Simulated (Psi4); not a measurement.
**C3H4O2 (2-oxetanone): a chain of runs**

Wanted: a structure relaxation (singlet C3H4O2, PBE0-D3(BJ)/pcseg-1), then a single-point energy (doublet [C3H4O2]+, UPBE0-D3(BJ)/pcseg-1), then a structure relaxation (doublet [C3H4O2]+, UPBE0-D3(BJ)/pcseg-1) of C3H4O2. 

The calculation is run with Psi4 1.11.

**Experimental background.**

NIST CCCBDB quotes, for the gas: dipole moment 4.18 D.

The results are compared with them further down.

**1. The molecule**

C3H4O2 has 9 atoms, charge 0, and is taken as a singlet. SMILES: `O=C1CCO1`. Geometry: relaxed at PBE0-D4/def2-TZVP. The run starts from this shape.

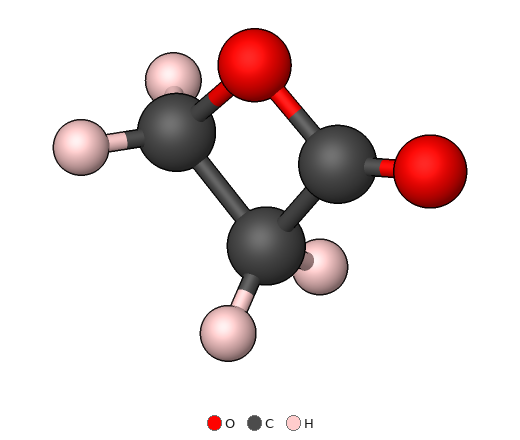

Viewed from a chosen angle; oxygen red, carbon dark grey, hydrogen pink.

**2. A geometry optimisation at PBE0-D3(BJ)/pcseg-1 (density fitting) (run 1)**

File job.py:

```python
import psi4

psi4.set_memory(1600000000)
psi4.set_num_threads(1)
psi4.core.set_output_file('c3h4o2.out', False)

molecule = psi4.geometry("""
0 1
O     -0.260390     0.465310    -2.282850
C     -0.252220     0.226590    -1.124240
C      0.770770     0.020660    -0.021540
C     -0.464540    -0.184870     0.848780
O     -1.325040     0.034850    -0.303280
H      1.413500    -0.845800    -0.170900
H      1.376610     0.900810     0.189430
H     -0.610920    -1.186870     1.251040
H     -0.647770     0.569320     1.613550
symmetry c1
""")

options = {'basis': 'pcseg-1'}
psi4.set_options(options)

result = psi4.optimize('pbe0-d3bj')
print('E =', round(result, 9))
print(molecule.to_string(dtype='xyz', units='Angstrom'))
```

Launch:

```console
$ python job.py
```

c3h4o2.out:

```text
[...]
  Running in c1 symmetry.
[...]
  Nuclear repulsion =  172.608196698431783
[...]
  Multiplicity = 1
[...]
  Nalpha       = 19
  Nbeta        = 19
[...]
    Number of basis functions: 90
[...]
   @DF-RKS iter   1:  -266.57665598853049   -8.18063e-02   7.93297e-03 DIIS/ADIIS
[...]
   @DF-RKS iter   9:  -266.81171217856712   -1.08002e-12   3.49150e-09 DIIS
[...]
  @DF-RKS Final Energy:  -266.81171217856712
   => Energetics <=
    Nuclear Repulsion Energy =            172.4230552651550568
    One-Electron Energy =                -704.4811712753014490
    Two-Electron Energy =                 291.5489723713196781
    DFT Exchange-Correlation Energy =     -26.2978958646923644
    Empirical Dispersion Energy =          -0.0046726750481011
    VV10 Nonlocal Energy =                  0.0000000000000000
    Total Energy =                       -266.8117121785671202
[...]
  -Total Gradient:
     Atom            X                  Y                   Z
    ------   -----------------  -----------------  -----------------
       1       -0.000005597786     0.000009239663    -0.000038958845
       2        0.000012674000    -0.000001734762     0.000018010622
       3       -0.000002239595    -0.000015493375     0.000030407152
       4       -0.000013384158     0.000012551745    -0.000019462144
       5       -0.000019481563    -0.000011571198     0.000036160467
       6       -0.000012825044    -0.000001435781    -0.000001272272
       7       -0.000016012140     0.000002460019     0.000001427507
       8        0.000012126536    -0.000000491505     0.000015298618
       9        0.000010624512    -0.000006077511     0.000015494890
[...]
```

The script printed:

```text
Some dependencies such as QCElemental have not yet finished migration to pydantic v2. If issues are encountered please downgrade pydantic or upgrade QCElemental as appropriate
	Previous geometry is closer to target in internal coordinates, so using that one.

	Best geometry has RMS(Delta(q)) = 7.25e-07

	Previous geometry is closer to target in internal coordinates, so using that one.

	Best geometry has RMS(Delta(q)) = 1.58e-05

	Energy has increased in a minimization.
	Energy ratio indicates iffy step.
	Intrafrag trust radius decreased to   0.25.
Optimizer: Optimization complete!
E = -266.811712179
9
0 1 C3H4O2
O                     0.062382303635     0.352719314318    -1.703048237947
C                     0.067829576235     0.112918044406    -0.540429896474
C                     1.090962194773    -0.092885367939     0.561472783588
C                    -0.142274077480    -0.298690979602     1.433382554687
O                    -1.002673474916    -0.079531764762     0.282896410587
H                     1.740237714102    -0.960875183727     0.410597958899
H                     1.703383290957     0.789429064792     0.771690919200
H                    -0.293453375312    -1.303892083051     1.837823063931
H                    -0.330566420239     0.457590220081     2.201133567410
```

Run time: 34 s. Hardware: 1 thread of INTEL XEON PLATINUM 8581C at 2.10GHz (Emerald Rapids), shared host; peak memory 0.74 GiB.

Step by step:

```csv
step,energy from the first frame kept (eV),largest force (eV/Å)
0,0.0000,0.3982
1,-0.0027,0.0879
2,-0.0028,0.0247
3,-0.0024,0.1383
4,-0.0028,0.0022
```

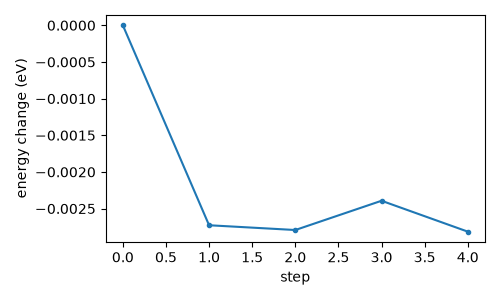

Energy along the run.

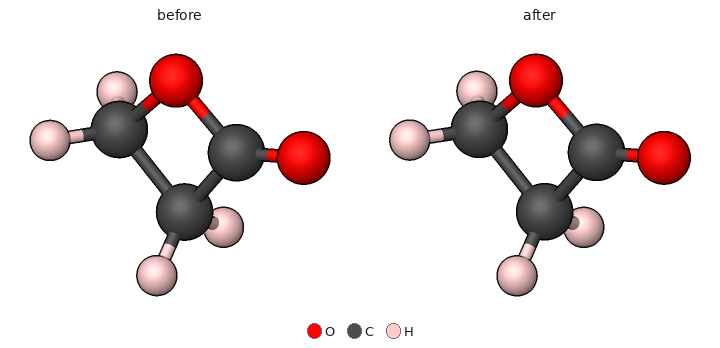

Before and after, at one scale.

After the run. Bond lengths: O1–C2 1.187 Å, C2–C3 1.518 Å, C3–C4 1.524 Å, C2–O5 1.364 Å, C4–O5 1.453 Å, C3–H6 1.094 Å, C3–H7 1.094 Å, C4–H8 1.094 Å, C4–H9 1.094 Å. Some angles: O1–C2–C3 137.9°, O1–C2–O5 128.0°, C3–C2–O5 94.1°, C2–C3–C4 83.6°, C3–C4–O5 90.3°, C2–O5–C4 92.0°, C2–C3–H6 114.0°, C2–C3–H7 114.0°, C4–C3–H6 116.9°, C4–C3–H7 116.9°.

**3. The doublet cation: the energy at UPBE0-D3(BJ)/pcseg-1 (density fitting) (run 2)**

File input.inp:

```
memory 1600 mb

molecule mol {
  1 2
  O     -0.48998898     0.88121709    -4.32092114
  C     -0.47969564     0.42805887    -2.12389154
  C      1.45374552     0.03914568    -0.04159665
  C     -0.87673466    -0.34977130     1.60607445
  O     -2.50265312     0.06438108    -0.56803089
  H      2.68069745    -1.60111770    -0.32670908
  H      2.61105348     1.70647938     0.35565780
  H     -1.16242156    -2.24932589     2.37035529
  H     -1.23255497     1.07939455     3.05691358
  units bohr
}

set reference uks

E = energy('pbe0-d3bj/pcseg-1')
```

Launch:

```console
$ psi4 -i input.inp -o input.out -n 1
```

input.out:

```text
[...]
  Running in c1 symmetry.
[...]
  Nuclear repulsion =  172.423038282021565
[...]
  Multiplicity = 2
[...]
  Nalpha       = 19
  Nbeta        = 18
[...]
    Number of basis functions: 90
[...]
   @DF-UKS iter   1:  -266.22922883328420    2.57055e-01   6.65034e-03 ADIIS/DIIS
[...]
   @DF-UKS iter  16:  -266.39730613153847    7.42813e-09   2.55281e-07 DIIS
[...]
   @S^2 Observed:                7.806275790E-01
[...]
  @DF-UKS Final Energy:  -266.39730613153847
   => Energetics <=
    Nuclear Repulsion Energy =            172.4230382820215652
    One-Electron Energy =                -694.0127222214809990
    Two-Electron Energy =                 281.2007863392225318
    DFT Exchange-Correlation Energy =     -26.0037358557314775
    Empirical Dispersion Energy =          -0.0046726755700573
    VV10 Nonlocal Energy =                  0.0000000000000000
    Total Energy =                       -266.3973061315384143
  UHF NO Occupations:
  HONO-2 :   17  A 1.9995518
  HONO-1 :   18  A 1.9858713
[...]
 Multipole Moments:
 ------------------------------------------------------------------------------------
     Multipole            Electronic (a.u.)      Nuclear  (a.u.)        Total (a.u.)
 ------------------------------------------------------------------------------------
 L = 1.  Multiply by 2.5417464519 to convert [e a0] to [Debye]
 Dipole X            :         -2.0585031            2.6387718            0.5802687
 Dipole Y            :          0.6050596           -0.9527953           -0.3477357
 Dipole Z            :         -3.1431608            4.8879347            1.7447740
 Magnitude           :                                                    1.8713279
[...]
```

Run time: 13 s. Hardware: 1 thread of INTEL XEON PLATINUM 8581C at 2.10GHz (Emerald Rapids), shared host; peak memory 0.68 GiB.

**4. The doublet cation: a geometry optimisation at UPBE0-D3(BJ)/pcseg-1 (density fitting) (run 3)**

File calc.in:

```
memory 1.6 GB

molecule mol {
  1 2
  O     -0.259291     0.466320    -2.286533
  C     -0.253844     0.226519    -1.123915
  C      0.769289     0.020715    -0.022012
  C     -0.463948    -0.185091     0.849898
  O     -1.324347     0.034069    -0.300589
  H      1.418564    -0.847275    -0.172887
  H      1.381710     0.903030     0.188206
  H     -0.615127    -1.190292     1.254338
  H     -0.652240     0.571191     1.617649
  symmetry c1
}

set {
  basis     pcseg-1
  reference uks
}

e_tot = optimize("pbe0-d3(bj)")
```

Launch:

```console
$ psi4 -n 1 calc.in calc.out
```

calc.out:

```text
Psi4 1.11 release

gradient() will perform analytic gradient computation.

   => Loading Basis Set <=

    Name: PCSEG-1
    Role: ORBITAL
    Keyword: BASIS

   => PBE0-D3(BJ): Empirical Dispersion <=

        s6 =       1.000000
        s8 =       1.217700
        a1 =       0.414500
        a2 =       4.859300

[... 163 lines left out ...]
   @DF-UKS iter   4:  -266.39441751186416   -8.19679e-02   5.47600e-04 ADIIS/DIIS
[... 14 lines left out ...]
   @DF-UKS iter  19:  -266.39730613223486   -1.27898e-11   7.48354e-09 DIIS
[... 70 lines left out ...]
    Total Energy =                       -266.3973061322348599
[... 165 lines left out ...]
    One-Electron Energy =                -667.5509092472270822
[... 156 lines left out ...]
PsiException: Could not converge geometry optimization in 50 iterations.
[... 1 line left out ...]
psi4.driver.p4util.exceptions.OptimizationConvergenceError: Could not converge geometry optimization in 50 iterations.
[... 1 line left out ...]
Printing out the relevant lines from the Psithon --> Python processed input file:
      symmetry c1
    ""","mol")
    core.IO.set_default_namespace("mol")
    core.set_global_option("BASIS", "pcseg-1")
    core.set_global_option("REFERENCE", "uks")
--> e_tot = optimize("pbe0-d3(bj)")

!-------------------------------------------------------------!
!                                                             !
!  Could not converge geometry optimization in 50 iterations. !
!                                                             !
!-------------------------------------------------------------!

    Psi4 run time: 0:07:26.98

[set-up sections that repeat, and orbital energies of the middle runs, are left out above]
```

Wall time 7.5 min (1 thread of INTEL XEON PLATINUM 8581C at 2.10GHz (Emerald Rapids), shared host); peak memory 0.76 GiB.

The run stopped without converging.

**5. Results**

| quantity | value |
| --- | --- |
| run 1, PBE0-D3(BJ)/pcseg-1: total energy at the end | -266.81171 Eh |
| run 1, PBE0-D3(BJ)/pcseg-1: dipole moment | 4.37 D |
| run 1, PBE0-D3(BJ)/pcseg-1: HOMO energy | -8.26 eV |
| run 1, PBE0-D3(BJ)/pcseg-1: LUMO energy | 0.17 eV |
| run 1, PBE0-D3(BJ)/pcseg-1: HOMO–LUMO gap | 8.43 eV |
| run 1, PBE0-D3(BJ)/pcseg-1: dispersion energy | -12.27 kJ/mol |
| doublet cation, run 2: total energy | -266.39731 Eh |
| doublet cation, run 2: HOMO energy (highest over α and β) | -15.68 eV |
| doublet cation, run 2: LUMO energy (lowest over α and β) | -13.65 eV |
| doublet cation, run 2: dispersion energy | -12.27 kJ/mol |
| doublet cation, run 2: ⟨S²⟩ | 0.781 |
| doublet cation, run 3 | no result (not converged) |

What this shows: The optimisation (run 1, PBE0-D3(BJ)/pcseg-1) took 5 steps and changed the energy by -0.003 eV. At PBE0-D3(BJ)/pcseg-1: The measured dipole moment is 4.18 D (NIST CCCBDB); the computed value is 0.19 D (5 %) too high. 1 of the 3 runs did not end normally.
